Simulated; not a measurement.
**GaP (F-43m): band gap by G0W0 on PBE**

Aim: the quasiparticle gap of GaP (F-43m), starting from PBE.

Program: an electronic-structure code. Level of theory: PBE, then G0W0 on it, plane waves, PAW. Results are calculated unless marked as measured.

**Experimental background.**

- Gap 2.25 ± 0.04 eV: optical gap from Tauc plot (fundamental, indirect); spectroscopic ellipsometry, Tauc-Lorentz fit and Tauc plot; 300 K; film (GaP layer on Si reference sample) on Si (“Assessment of GaPSb/Si tandem material association properties for photoelectrochemical cells”, 2020, arxiv:2002.02774).

Most raw output is cut from this account.

## (1) Set-up

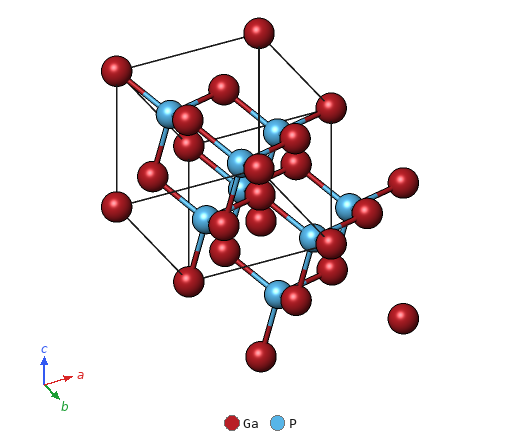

The cell as given, from a free direction (gallium red, phosphorus blue). 1×2×1 cells are drawn. This picture shows the conventional cell, with its axes. Bonds to atoms that aren't drawn are left out. Some periodic images of atoms are drawn too.

The cell and positions come from the Crystallography Open Database and are kept as given unless a step says otherwise.

## (2) The PBE band structure

The cheap functional maps the bands first; the places of the edges decide which points the dearer methods must see.

This step: DFT, PBE, plane waves, PAW; PAW set soft_1.

input.yaml reads:

```yaml
crystal:
  lattice:
    - [0.0, 2.72525, 2.72525]
    - [2.72525, 0.0, 2.72525]
    - [2.72525, 2.72525, 0.0]
  atoms:
    - { symbol: Ga, position: [0.0, 0.0, 0.0] }
    - { symbol: P, position: [0.25, 0.25, 0.25] }
kpoints:
  mp_grid: { grid: [8, 8, 8] }
  band_path:
    path:
      - [[0.0, 0.0, 0.0], [-0.5, -0.5, 0.0], [-0.375, -0.375, 0.25]]
      - [[-0.375, 0.0, 0.375], [0.0, 0.0, 0.0], [0.0, 0.0, 0.5], [-0.5, -0.25, 0.25], [-0.5, -0.5, 0.0]]
    npoints: 10
hamiltonian:
  xc: pbe
  pseudopotentials: { kind: paw, paw: { folder: soft_1 } }
scf:
  occupations: { method: fermi_dirac, width: 0.02 }
  n_extra_bands: 4
output:
  eigenvalues: true
  write_density: true
  write_potential: true
  elf: true
  volumetric_format: npy
```

On the command line:

```console
dft run input.yaml --threads 3 --pin off --max-ram 92160MiB --backend cuda --events-out ev --progress --plain --runs-dir out --devices 1 --max-vram 13GiB
```

Wall time 13 s (1 × NVIDIA H100 80GB HBM3 (shared by 6 runs) with 3 threads of AMD EPYC 7R13 (Zen 3), shared host); peak memory 0.89 GiB.

This step gave:

```yaml
filled_bands: 9
gap: 1.603 eV
valence_top_at: Γ
conduction_bottom_at: k = (-0.450, -0.450, 0.000)
least_direct_gap: 1.830 eV
```

The gap is indirect, with the least direct gap 0.23 eV higher.

Electronic bands along the path, in eV, zero at the top of the highest nominally filled band:

```
    point  band 6  band 7  band 8  band 9  band 10  band 11  band 12  band 13
        Γ  -12.49    0.00    0.00    0.00     1.83     3.89     3.89     3.89
        X   -9.53   -6.75   -2.68   -2.68     1.65     1.82    10.58    10.58
        U   -9.56   -6.54   -3.94   -2.25     2.19     4.80     8.23     8.26
jump to K   -9.56   -6.54   -3.94   -2.25     2.19     4.80     8.23     8.26
        Γ  -12.49    0.00    0.00    0.00     1.83     3.89     3.89     3.89
        L  -10.42   -6.63   -1.12   -1.12     1.67     4.72     4.72     8.28
        W   -9.43   -6.54   -3.57   -3.42     4.70     4.86     6.10     6.15
        X   -9.53   -6.75   -2.68   -2.68     1.65     1.82    10.58    10.58
```

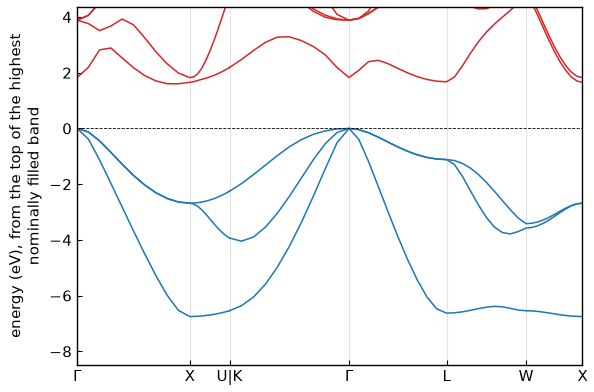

Electronic bands along the path; lines of filled and empty bands in two colours.

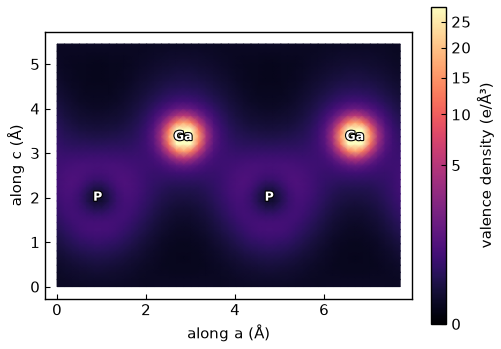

Valence density in the ac plane of a cell with a along [110], b along [-110] and c along [001] of the cube at fractional y = 0.000, with atoms of Ga and P within 0.2 Å of it. It is the smooth field of the valence electrons, not physical close to the nuclei. The map starts off the cell's origin, so that atoms lie inside it. The colour scale is stretched toward low values.

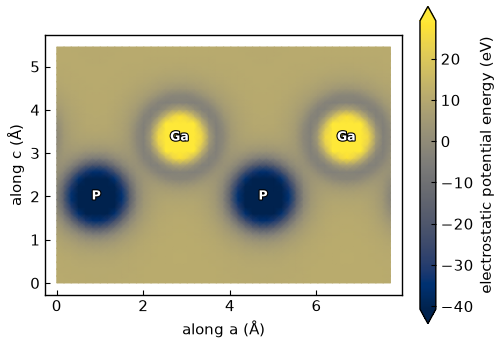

Electrostatic potential energy in the ac plane of a cell with a along [110], b along [-110] and c along [001] of the cube at fractional y = 0.000, with atoms of Ga and P within 0.2 Å of it. With pseudopotentials it is smooth inside the atoms' cores, unlike the true potential. The map starts off the cell's origin, so that atoms lie inside it.

## (3) The quasiparticle correction

Now the one-shot GW correction: screening in the RPA, then the self-energy of the levels asked for. This step takes hard PAW files.

This step: G0W0 on PBE, plane waves, PAW.

input.yaml reads:

```yaml
crystal:
  lattice:
    - [0.0, 2.72525, 2.72525]
    - [2.72525, 0.0, 2.72525]
    - [2.72525, 2.72525, 0.0]
  atoms:
    - { symbol: Ga, position: [0.0, 0.0, 0.0] }
    - { symbol: P, position: [0.25, 0.25, 0.25] }
kpoints:
  mp_grid: { grid: [8, 8, 8] }
hamiltonian:
  xc: pbe
  pseudopotentials: { kind: paw, source: dft }
scf:
  occupations: { method: fixed }
gw:
  n_empty_bands: 1089
  ecut_chi: 520
  qp_bands: [v2, c2]
  qp_kpoints: band_edges
  screening: { model: contour_deformation }
```

Run time: 12 min. Hardware: 1 × NVIDIA H100 80GB HBM3 (shared by 6 runs) with 3 threads; peak memory 9.3 GiB; 20 min of CPU time.

Numbers from this step:

```
bands summed                                 : 1102
RPA ε∞ on this mesh (eigenvalues)            : 10.54, 10.54, 10.54
plane waves in the screening matrix          : 1067
q-points in the mesh                         : 512
G0W0 gap on the mesh                         : 2.244 eV
k of the valence top                         : 0, 0, 0
k of the conduction bottom                   : 0, -0.5, -0.5
starting gap on the mesh                     : 1.644 eV
Z at the valence top                         : 0.7660
Z at the conduction bottom                   : 0.7940
least direct G0W0 gap on the computed points : 2.625 eV
```

The gap on the mesh goes from 1.64 eV to 2.24 eV, a correction of +0.60 eV. Between the two edge states, bare exchange in place of the xc potential would open the gap by 5.32 eV, and correlation takes back 4.73 eV. The start differs from the 1.60 eV found before because this mesh misses an edge (the files differ too).

Limits: finite bands, cutoff and mesh; no spin-orbit coupling. v1 is the top filled band, c1 the lowest empty one. Levels before and after the correction, in eV, zero at the valence-band top of each column:

```
           conduction bottom  valence top
Kohn-Sham               1.64         0.00
     G0W0               2.24         0.00
```

```
                         level  occupation  energy (eV)
Kohn-Sham              Γ v2-v1           2        0.000
Kohn-Sham                 Γ c1           0        1.832
Kohn-Sham                 Γ c2           0        3.888
Kohn-Sham  (0 -0.5 -0.5) v2-v1           2       -2.682
Kohn-Sham     (0 -0.5 -0.5) c1           0        1.656
Kohn-Sham     (0 -0.5 -0.5) c2           0        1.826
     G0W0              Γ v2-v1           2        0.000
     G0W0                 Γ c1           0        2.625
     G0W0                 Γ c2           0        4.679
     G0W0  (0 -0.5 -0.5) v2-v1           2       -2.753
     G0W0     (0 -0.5 -0.5) c1           0        2.244
     G0W0     (0 -0.5 -0.5) c2           0        2.527
```

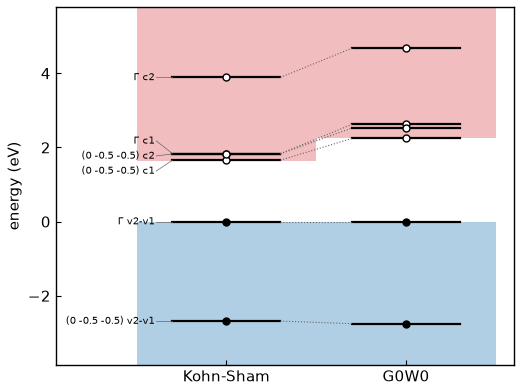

Levels before and after the correction. Shaded: valence and conduction bands. Filled marks are occupied levels, open marks empty ones.

The parts of the quasiparticle energy at the two band edges (eV; QP = start + Σx + Σc − Vxc):

```
 run               edge  start      Σx     Σc     Vxc     Z    QP
G0W0        valence top   7.87  -17.07   0.94  -15.40  0.77  7.14
G0W0  conduction bottom   9.52   -6.94  -3.79  -10.60  0.79  9.39
```

The mesh misses an edge: the PBE gap is 1.64 eV on it and 1.60 eV over path and its own mesh together. Taking the shift of +0.60 eV as rigid gives 2.20 eV for the zone.

## (4) What spin-orbit coupling does to the gap

Spin-orbit coupling can split or shift the edges; a non-collinear run measures by how much.

This step: DFT, PBE with spin-orbit coupling, plane waves, PAW; PAW set soft_1.

input.yaml reads:

```yaml
crystal:
  lattice:
    - [0.0, 2.72525, 2.72525]
    - [2.72525, 0.0, 2.72525]
    - [2.72525, 2.72525, 0.0]
  atoms:
    - { symbol: Ga, position: [0.0, 0.0, 0.0] }
    - { symbol: P, position: [0.25, 0.25, 0.25] }
kpoints:
  mp_grid: { grid: [8, 8, 8] }
  band_path:
    path:
      - [0.0, 0.0, 0.0]
      - [-0.5, -0.5, 0.0]
      - [-0.375, -0.375, 0.25]
      - [-0.375, 0.0, 0.375]
      - [0.0, 0.0, 0.5]
      - [-0.5, -0.25, 0.25]
      - [-0.45, -0.45, 0.0]
    npoints: 1
hamiltonian:
  xc: pbe
  pseudopotentials: { kind: paw_fr, paw: { folder: soft_1 } }
scf:
  occupations: { method: fixed }
  n_extra_bands: 8
magnetization:
  noncollinear: true
  spin_orbit: true
output:
  eigenvalues: true
```

Run time: 7.4 s. Hardware: 1 × NVIDIA H100 80GB HBM3 (shared by 6 runs) with 3 threads; peak memory 0.92 GiB; 12 s of CPU time.

Numbers from this step:

```
gap                  : 1.575 eV
valence top at       : Γ
conduction bottom at : k = (-0.450, -0.450, 0.000)
least direct gap     : 1.802 eV
```

The gap stands −0.03 eV against PBE.

With spin-orbit coupling the PBE gap goes from 1.603 eV to 1.575 eV, a change of −0.028 eV, read at the same corners and edge points and on the mesh. Added to the G0W0 gap, 2.203 eV (2.244 eV on the mesh, less 0.041 eV for edges off it), it gives 2.176 eV.

## (5) Results

```
PBE gap                              : 1.60 eV, indirect
G0W0 gap on the mesh                 : 2.24 eV, from k = Γ to k = (0.000, -0.500, -0.500)
G0W0 gap over the zone (rigid shift) : 2.20 eV
with the spin-orbit change           : 2.18 eV
GW settings                          : 8×8×8 mesh, 1089 empty bands, screening to 520 eV, hard PAW files
known limits                         : not at the basis limit
```

**Reading.** G0W0 changes the gap by +0.60 eV, from 1.64 eV to 2.24 eV on the mesh. The two states that bound the G0W0 gap shift by −0.73 and −0.14 eV on the run's own scale. Z is 0.77 and 0.79 at the edges, as usual for well-defined quasiparticles. The GW step took 12 min, about 55 times the 13 s of the PBE step. The run is at finite bands, cutoff and mesh; with a second rung (693 bands and 380 eV gave 2.23 eV, 1102 bands and 520 eV 2.24 eV), a line in one over the bands estimates the limit at 2.26 eV on this mesh. Against experiment, by G0W0@PBE with the spin-orbit change: the gap of 2.18 eV lies −0.07 eV from the measured 2.25 ± 0.04 eV (indirect, 300 K, on Si, 2020). The step to the limit would move the fundamental gap by +0.02 eV. The calculation has static nuclei and no excitons; a measured gap holds zero-point and thermal motion, which mostly lowers it.

[Paths, hosts, dates, memory and timing lines, banners, echoed tables and standing remarks are left out of the program output.]

[Logs are printed without paths, hosts, clocks, repeated set-up lines and the standing remarks that a program may print on its own settings, such as how far it seeks lower states.]

[Runs of the session that timed out or met a known fault of the program may be left out.]

[Cells called generated may have been cut or substituted from an entry of the Crystallography Open Database or the Materials Project.]

[Hosts, paths, dates, database ids (printed as entryN), source tags and the programs' standing remarks are cut or masked in the printed files.]
